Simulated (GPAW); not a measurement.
## MgS (Niningerite): convergence and level of theory in optics

Aim: to see which settings the spectrum of MgS (Niningerite) depends on, and what each costs.

Main program and level: GPAW 26.7.0; DFT, LDA, plane-wave PAW (GPAW data sets), scalar-relativistic, RPA, optical limit.

**1. The structure**

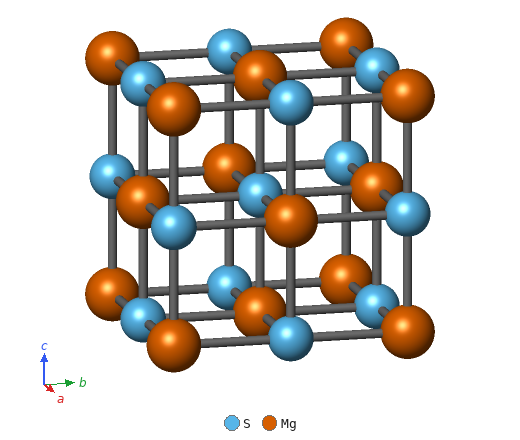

The cell as given, slightly off an axis (sulfur blue, magnesium orange). This picture shows the conventional cell, with its axes. Some periodic images of atoms are drawn too.

Coordinates:

```
S Mg
1.0
     0.00000    2.60165    2.60165
     2.60165    0.00000    2.60165
     2.60165    2.60165    0.00000
S Mg
1 1
Direct
  0.50000 0.50000 0.50000
  0.00000 0.00000 0.00000
```

**2. Ground state**

First the ground state: is it a metal or has it a gap?

This step: DFT, LDA, plane-wave PAW (GPAW data sets), scalar-relativistic, ground state (GPAW 26.7.0).

gs.py

```python
from ase import Atoms
from ase.dft.bandgap import bandgap
from gpaw import GPAW, PW, FermiDirac

atoms = Atoms(['S', 'Mg'],
              cell=[[0.000000000000, 2.601650000000, 2.601650000000],
                    [2.601650000000, 0.000000000000, 2.601650000000],
                    [2.601650000000, 2.601650000000, 0.000000000000]],
              scaled_positions=[[0.500000000000, 0.500000000000, 0.500000000000],
                                [0.000000000000, 0.000000000000, 0.000000000000]],
              pbc=[True, True, True])
atoms.calc = GPAW(mode=PW(400), xc='LDA', kpts={'size': (7, 7, 7), 'gamma': True},
                  occupations=FermiDirac(0.05), maxiter=150, txt='gs.txt')
print('energy (eV)', atoms.get_potential_energy())
print('Fermi level (eV)', atoms.calc.get_fermi_level())
print('valence electrons', atoms.calc.get_number_of_electrons())
print('gap (eV)', bandgap(atoms.calc, output=None)[0])
print('direct gap (eV)', bandgap(atoms.calc, direct=True, output=None)[0])
atoms.calc.write('gs.gpw')
```

On the command line:

```sh
$ OMP_NUM_THREADS=1 python gs.py
```

Numbers of over 12 decimals in the logs are rounded to 6 here.

What it wrote:

```text
__  _  _
 | _ |_)|_||  |
 |__||  | ||/\| - 26.7.0

Versions:
  Python: 3.12.14
  ASE:    3.29.0
  Numpy:  2.5.5
  Scipy:  1.18.1
  Libxc:  7.0.0

Input parameters:
  mode=PW(ecut=400.0),
  kpts=MonkhorstPack(size=(7, 7, 7), gamma=True),
  maxiter=150,
  occupations=Occupations(name='fermi-dirac', width=0.05, fixmagmom=False),
  xc=XC(name='LDA')

Diagonalizing LCAO Hamiltonian
Converting LCAO to pw mode

[...]
|         10 |        17.392 |     0.000 |
|         11 |        17.392 |     0.000 |

Gap: 2.781 eV
Transition (v -> c):
  (s=0, k=0, n=7, [0.00, 0.00, 0.00]) -> (s=0, k=16, n=8, [0.43, 0.43, 0.00])
Direct/indirect transitions are different
Direct gap: 3.487 eV
Transition at: (s=0, k=0, n=7, [0.00, 0.00, 0.00])

--- standard output ---
energy (eV) -9.537075
Fermi level (eV) 5.624183
valence electrons 16.0
gap (eV) 2.780553
direct gap (eV) 3.487102
[key lines of the parts left out:]
Converged in 8 steps
Free energy:      -9.537075
dipole moment: (-7.523798, -7.523798, -7.523798)  # |e|*Ang
```

The job ended after 4.8 s (1 thread of Arm Neoverse V1, shared host; peak memory 0.12 GiB).

This step gave:

```
energy                 : -9.537 eV
Fermi energy           : 5.624 eV
gap on the k-mesh      : 2.781 eV
direct gap on the mesh : 3.487 eV
electrons              : 16
```

There is a gap, 2.78 eV on this mesh (points off the mesh can give less), so no carriers' term is needed.

**3. Bands for the response**

At the fixed density, many empty bands are solved on the mesh of the response, since the spectrum sums over them.

This step: DFT, LDA, plane-wave PAW (GPAW data sets), scalar-relativistic, bands at fixed density (GPAW 26.7.0).

nscf.py

```python
from ase.dft.bandgap import bandgap
from gpaw import GPAW, FermiDirac

calc = GPAW('gs.gpw').fixed_density(kpts={'size': (13, 13, 13), 'gamma': True}, nbands=34, convergence={'bands': 28},
                                    occupations=FermiDirac(0.001), txt='nscf.txt')
print('gap (eV)', bandgap(calc, output=None)[0])
print('direct gap (eV)', bandgap(calc, direct=True, output=None)[0])
print('top band over the Fermi level (eV)', min(calc.get_eigenvalues(kpt=k)[27] for k in range(len(calc.get_ibz_k_points()))) - calc.get_fermi_level())
calc.write('full.gpw', mode='all')
```

On the command line:

```sh
$ OMP_NUM_THREADS=1 python nscf.py
```

What it wrote:

```text
Diagonalizing LCAO Hamiltonian
Converting LCAO to pw mode
convergence criteria:
- Maximum integral of absolute [eigenst]ate change: 4e-08 eV^2 / valence electron
maximum number of iterations: 150

SCF iterations
|iter     |      energy | eigst |  dens |
|iter:   1||             | +3.10 |       |
|iter:   2||             | +1.47 |       |
|iter:   3||             | -0.35 |       |
[...]
|iter:   7||             | -6.27 |       |
|iter:   8||             | -7.16 |       |
|iter:   9||             | -7.80c|       |
SCF steps: 9
  __  _  _
 | _ |_)|_||  |
 |__||  | ||/\| - 26.7.0

Versions:
  Python: 3.12.14
  ASE:    3.29.0
  Numpy:  2.5.5
  Scipy:  1.18.1
  Libxc:  7.0.0

Input parameters:
  mode=PW(ecut=400.0),
  convergence={'bands': 28},
  gpts=array([18, 18, 18]),
  kpts=MonkhorstPack(size=(13, 13, 13), gamma=True),
  maxiter=150,
  nbands=34,
  occupations=Occupations(name='fermi-dirac', width=0.001, fixmagmom=False),
  parallel={},
  xc=XC(name='LDA')

--- standard output ---
gap (eV) 2.628352
direct gap (eV) 3.487102
top band over the Fermi level (eV) 28.312723
```

The job ended after 39 s (1 thread; peak memory 0.17 GiB).

Numbers from this step:

* gap on the k-mesh: 2.628 eV

**4. Dielectric function, RPA**

Local fields let the induced charge screen the field inside the cell, which as a rule lowers ε, most along directions where the density is uneven.

This step: DFT, LDA, plane-wave PAW (GPAW data sets), scalar-relativistic, RPA, optical limit (GPAW 26.7.0).

df.py

```python
from gpaw.response.df import DielectricFunction

df = DielectricFunction('full.gpw', frequencies={'type': 'nonlinear', 'domega0': 0.03, 'omega2': 8},
                        ecut=80,
                        eta=0.1,
                        nbands=28,
                        txt='df.txt')
for direction in ['x']:
    df.get_dielectric_function(xc='RPA', direction=direction, filename=f'df_{direction}.csv')
```

On the command line:

```sh
$ OMP_NUM_THREADS=1 python df.py
```

What it wrote:

```text
Using integrator: PointIntegrator
NonLinearFrequencyDescriptor(from 0.000 to 109.149 eV, 548 points)
Nonperiodic BCs:  [False False False]
Using integrator: PointIntegrator
NonLinearFrequencyDescriptor(from 0.000 to 109.149 eV, 548 points)
Nonperiodic BCs:  [False False False]

Calculating chi0 body with:
    Ground state adapter containing:
    Number of spins: 1
    Number of kpoints: 2197
    Number of irreducible kpoints: 84
    Number of completely occupied states: 8
    Number of partially occupied states: 8

    Linear response parametrization:
    q_c: [0.0, 0.0, 0.0]
[...]
Calculating chi0 optical extensions with:
    Ground state adapter containing:
    Number of spins: 1
    Number of kpoints: 2197
    Number of irreducible kpoints: 84
    Number of completely occupied states: 8
    Number of partially occupied states: 8

    Linear response parametrization:
    Number of frequency points: 548
    Planewave cutoff: 80.0
    Number of bands: 28
    Number of planewaves: 59
    Broadening (eta): 0.1
Integrating chi0 head and wings.

Symmetries of q_c:
    Direct symmetries (Uq -> q): 48
    Indirect symmetries (TUq -> q): 0
In total 48 allowed symmetries.

84 groups of equivalent kpoints. 96.176604% reduction.

Integral kind: spectral function wings
```

Run time: 8.8 s. Hardware: 1 thread; peak memory 0.28 GiB.

Read-outs, printed or worked out from the files:

* electronic dielectric constant ε∞, mean over x, y and z (by symmetry where fewer were run): 5.219
* main peak of Im epsilon, first axis: 6.003 eV
* centre of weight of the strongest loss peak in the window: 17.54 eV

The Im ε, E ∥ x has structure finer than the step of the table below, so its rows give means over 2 eV, whole bins alone (the curve runs from 0 to 19.9 eV). Peaks (eV: height): 6.0: 15.4, 8.2: 7.34.

Values under the direct gap are tails of Lorentzian lines. Table of Im ε, E ∥ x by photon energy; means over each step:

| photon energy (eV) | Im ε, E ∥ x |
| --- | --- |
| 2 | 0.0606 |
| 4 | 1.62 |
| 6 | 9.35 |
| 8 | 5.64 |
| 10 | 3.04 |
| 12 | 1.78 |
| 14 | 0.867 |
| 16 | 0.435 |
| 18 | 0.303 |

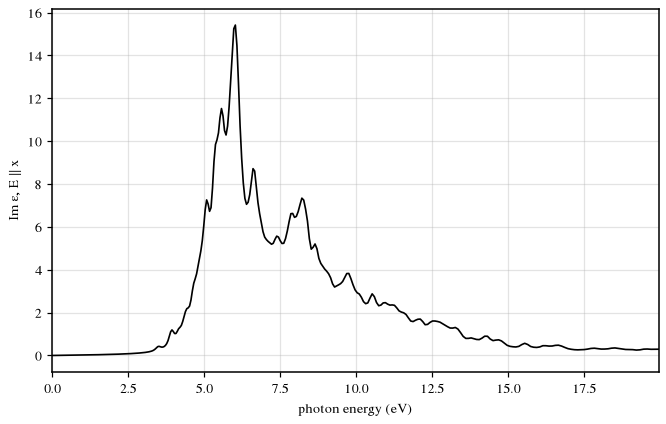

Im ε, E ∥ x, plotted against photon energy.

**5. Scissors of 1.5 eV**

The gap is opened by hand; the transitions move up and the static response falls.

Edit df.py of step 4 so:

```diff
@@ -6,2 +6,3 @@
                         nbands=28,
+                        eshift=1.5,
                         txt='df.txt')
```

On the command line:

```sh
$ OMP_NUM_THREADS=1 python df.py
```

What it wrote:

```text
Using integrator: PointIntegrator
NonLinearFrequencyDescriptor(from 0.000 to 109.149 eV, 548 points)
Nonperiodic BCs:  [False False False]
Using integrator: PointIntegrator
NonLinearFrequencyDescriptor(from 0.000 to 109.149 eV, 548 points)
Nonperiodic BCs:  [False False False]

Calculating chi0 body with:
    Ground state adapter containing:
    Number of spins: 1
    Number of kpoints: 2197
    Number of irreducible kpoints: 84
    Number of completely occupied states: 8
    Number of partially occupied states: 8

    Linear response parametrization:
    q_c: [0.0, 0.0, 0.0]
[...]
Calculating chi0 optical extensions with:
    Ground state adapter containing:
    Number of spins: 1
    Number of kpoints: 2197
    Number of irreducible kpoints: 84
    Number of completely occupied states: 8
    Number of partially occupied states: 8

    Linear response parametrization:
    Number of frequency points: 548
    Planewave cutoff: 80.0
    Number of bands: 28
    Number of planewaves: 59
    Broadening (eta): 0.1
Integrating chi0 head and wings.

Symmetries of q_c:
    Direct symmetries (Uq -> q): 48
    Indirect symmetries (TUq -> q): 0
In total 48 allowed symmetries.

84 groups of equivalent kpoints. 96.176604% reduction.

Integral kind: spectral function wings
```

Elapsed: 8.8 s, on 1 thread; peak memory 0.28 GiB.

This step gave:

* electronic dielectric constant ε∞, mean over x, y and z (by symmetry where fewer were run): 4.492
* main peak of Im epsilon, first axis: 7.504 eV

The Im ε has structure finer than the step of the table below, so its rows give means over 1 eV, whole bins alone (the curve runs from 0 to 19.9 eV). Peaks (eV: height): base run 6.0: 15.4, 8.2: 7.34; scissors of 1.5 eV 7.5: 15.4, 9.8: 7.31.

The runs together. The Im ε by photon energy; means over each step:

| photon energy (eV) | base run | scissors of 1.5 eV |
| --- | --- | --- |
| 1 | 0.0222 | 0.0110 |
| 2 | 0.0552 | 0.0247 |
| 3 | 0.167 | 0.0463 |
| 4 | 1.12 | 0.0926 |
| 5 | 6.12 | 0.461 |
| 6 | 11.0 | 2.80 |
| 7 | 6.29 | 10.1 |
| 8 | 6.27 | 8.65 |
| 9 | 4.05 | 5.69 |
| 10 | 3.08 | 5.69 |
| 11 | 2.38 | 3.55 |
| 12 | 1.66 | 2.64 |
| 13 | 1.37 | 2.06 |
| 14 | 0.806 | 1.59 |
| 15 | 0.540 | 1.05 |
| 16 | 0.442 | 0.751 |
| 17 | 0.345 | 0.459 |
| 18 | 0.316 | 0.444 |
| 19 | 0.288 | 0.305 |

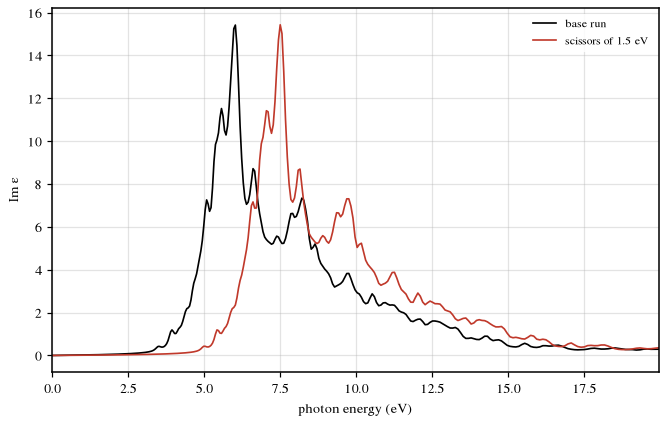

Im ε against photon energy.

ε∞ goes from 5.22 to 4.49 and the main peak goes from 6.00 to 7.50 eV, at about the same cost with the bands' step included (this step alone took 8.8 s, against 8.8 s).

**6. ALDA kernel**

ALDA on top of RPA lets exchange and correlation respond too.

This step: DFT, LDA, plane-wave PAW (GPAW data sets), scalar-relativistic, linear-response TDDFT with the ALDA kernel, optical limit (GPAW 26.7.0).

df.py

```python
from gpaw.response.df import DielectricFunction

df = DielectricFunction('full.gpw', frequencies={'type': 'nonlinear', 'domega0': 0.03, 'omega2': 8},
                        ecut=80,
                        eta=0.1,
                        nbands=28,
                        txt='df.txt')
for direction in ['x']:
    df.get_dielectric_function(xc='ALDA', direction=direction, filename=f'df_{direction}.csv')
```

On the command line:

```sh
$ OMP_NUM_THREADS=1 python df.py
```

What it wrote:

```text
Using integrator: PointIntegrator
NonLinearFrequencyDescriptor(from 0.000 to 109.149 eV, 548 points)
Nonperiodic BCs:  [False False False]
Using integrator: PointIntegrator
NonLinearFrequencyDescriptor(from 0.000 to 109.149 eV, 548 points)
Nonperiodic BCs:  [False False False]

Calculating chi0 body with:
    Ground state adapter containing:
    Number of spins: 1
    Number of kpoints: 2197
    Number of irreducible kpoints: 84
    Number of completely occupied states: 8
    Number of partially occupied states: 8

    Linear response parametrization:
    q_c: [0.0, 0.0, 0.0]
[...]
Calculating chi0 optical extensions with:
    Ground state adapter containing:
    Number of spins: 1
    Number of kpoints: 2197
    Number of irreducible kpoints: 84
    Number of completely occupied states: 8
    Number of partially occupied states: 8

    Linear response parametrization:
    Number of frequency points: 548
    Planewave cutoff: 80.0
    Number of bands: 28
    Number of planewaves: 59
    Broadening (eta): 0.1
Integrating chi0 head and wings.

Symmetries of q_c:
    Direct symmetries (Uq -> q): 48
    Indirect symmetries (TUq -> q): 0
In total 48 allowed symmetries.

84 groups of equivalent kpoints. 96.176604% reduction.

Integral kind: spectral function wings
```

Wall time 10 s (1 thread); peak memory 0.51 GiB.

This step gave:

| Property | Result |
| --- | --- |
| electronic dielectric constant ε∞, mean over x, y and z (by symmetry where fewer were run) | 5.551 |
| main peak of Im epsilon, first axis | 5.963 eV |
| centre of weight of the strongest loss peak in the window | 17.59 eV |

The Im ε has structure finer than the step of the table below, so its rows give means over 1 eV, whole bins alone (the curve runs from 0 to 19.9 eV). Peaks (eV: height): base run 6.0: 15.4, 8.2: 7.34; ALDA kernel 6.0: 16.4, 8.2: 7.58.

The runs together. Im ε against photon energy; means over each step:

| photon energy (eV) | base run | ALDA kernel |
| --- | --- | --- |
| 1 | 0.0222 | 0.0250 |
| 2 | 0.0552 | 0.0628 |
| 3 | 0.167 | 0.192 |
| 4 | 1.12 | 1.34 |
| 5 | 6.12 | 7.62 |
| 6 | 11.0 | 11.8 |
| 7 | 6.29 | 6.47 |
| 8 | 6.27 | 6.62 |
| 9 | 4.05 | 4.05 |
| 10 | 3.08 | 3.05 |
| 11 | 2.38 | 2.30 |
| 12 | 1.66 | 1.56 |
| 13 | 1.37 | 1.18 |
| 14 | 0.806 | 0.716 |
| 15 | 0.540 | 0.482 |
| 16 | 0.442 | 0.405 |
| 17 | 0.345 | 0.310 |
| 18 | 0.316 | 0.301 |
| 19 | 0.288 | 0.272 |

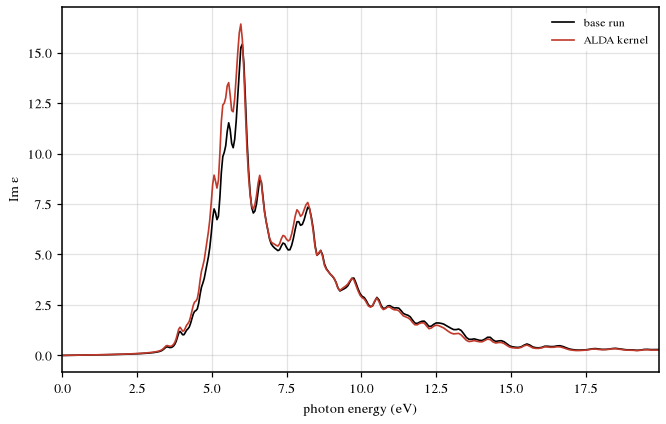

Im ε, plotted against photon energy.

ε∞ goes from 5.22 to 5.55, the main peak goes from 6.00 to 5.96 eV and the centre of weight of the strongest loss peak goes from 17.5 to 17.6 eV, at about the same cost with the bands' step included (this step alone took 10 s, against 8.8 s).

**7. Bootstrap kernel with scissors of 1 eV**

The bootstrap kernel takes its long-range strength from the dielectric function itself, with no typed parameter.

This step: DFT, LDA, plane-wave PAW (GPAW data sets), scalar-relativistic, linear-response TDDFT with the bootstrap kernel, optical limit (GPAW 26.7.0).

Edit df.py of step 6 so:

```diff
@@ -6,4 +6,5 @@
                         nbands=28,
+                        eshift=1,
                         txt='df.txt')
 for direction in ['x']:
-    df.get_dielectric_function(xc='ALDA', direction=direction, filename=f'df_{direction}.csv')
+    df.get_dielectric_function(xc='Bootstrap', direction=direction, filename=f'df_{direction}.csv')
```

On the command line:

```sh
$ OMP_NUM_THREADS=1 python df.py
```

What it wrote:

```text
Using integrator: PointIntegrator
NonLinearFrequencyDescriptor(from 0.000 to 109.149 eV, 548 points)
Nonperiodic BCs:  [False False False]
Using integrator: PointIntegrator
NonLinearFrequencyDescriptor(from 0.000 to 109.149 eV, 548 points)
Nonperiodic BCs:  [False False False]

Calculating chi0 body with:
    Ground state adapter containing:
    Number of spins: 1
    Number of kpoints: 2197
    Number of irreducible kpoints: 84
    Number of completely occupied states: 8
    Number of partially occupied states: 8

    Linear response parametrization:
    q_c: [0.0, 0.0, 0.0]
[...]
Calculating chi0 optical extensions with:
    Ground state adapter containing:
    Number of spins: 1
    Number of kpoints: 2197
    Number of irreducible kpoints: 84
    Number of completely occupied states: 8
    Number of partially occupied states: 8

    Linear response parametrization:
    Number of frequency points: 548
    Planewave cutoff: 80.0
    Number of bands: 28
    Number of planewaves: 59
    Broadening (eta): 0.1
Integrating chi0 head and wings.

Symmetries of q_c:
    Direct symmetries (Uq -> q): 48
    Indirect symmetries (TUq -> q): 0
In total 48 allowed symmetries.

84 groups of equivalent kpoints. 96.176604% reduction.

Integral kind: spectral function wings
```

Elapsed: 8.8 s, on 1 thread; peak memory 0.28 GiB.

This step gave:

| Property | Result |
| --- | --- |
| electronic dielectric constant ε∞, mean over x, y and z (by symmetry where fewer were run) | 5.402 |
| main peak of Im epsilon, first axis | 6.316 eV |

The Im ε has structure finer than the step of the table below, so its rows give means over 1 eV, whole bins alone (the curve runs from 0 to 19.9 eV). Peaks (eV: height): base run 6.0: 15.4, 8.2: 7.34; bootstrap kernel with scissors of 1 eV 6.3: 18.5.

The runs together. Table of Im ε by photon energy; means over each step:

| photon energy (eV) | base run | bootstrap kernel with scissors of 1 eV |
| --- | --- | --- |
| 1 | 0.0222 | 0.0193 |
| 2 | 0.0552 | 0.0454 |
| 3 | 0.167 | 0.0942 |
| 4 | 1.12 | 0.295 |
| 5 | 6.12 | 2.49 |
| 6 | 11.0 | 13.5 |
| 7 | 6.29 | 10.9 |
| 8 | 6.27 | 5.46 |
| 9 | 4.05 | 5.50 |
| 10 | 3.08 | 3.22 |
| 11 | 2.38 | 2.54 |
| 12 | 1.66 | 2.00 |
| 13 | 1.37 | 1.42 |
| 14 | 0.806 | 1.17 |
| 15 | 0.540 | 0.706 |
| 16 | 0.442 | 0.483 |
| 17 | 0.345 | 0.407 |
| 18 | 0.316 | 0.320 |
| 19 | 0.288 | 0.301 |

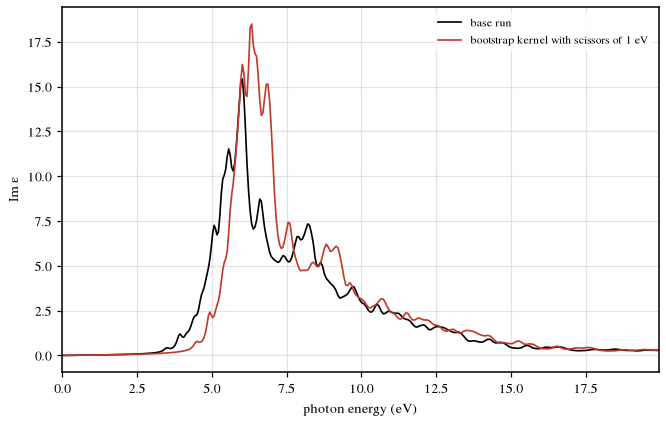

Im ε against photon energy.

ε∞ goes from 5.22 to 5.40 and the main peak goes from 6.00 to 6.32 eV, at about the same cost with the bands' step included (this step alone took 8.8 s, against 8.8 s). Kernel and scissors change together here, so their effects are mixed.

[end of part 1 of 2]

[Machine, clock and banner lines and Python warnings are left out of the logs.]

[Logs are printed without paths, hosts, clocks, repeated set-up lines and the standing remarks that a program may print on its own settings, such as how far it seeks lower states.]

[Hosts, paths, dates, database ids (printed as entryN), source tags and the programs' standing remarks are cut or masked in the printed files.]
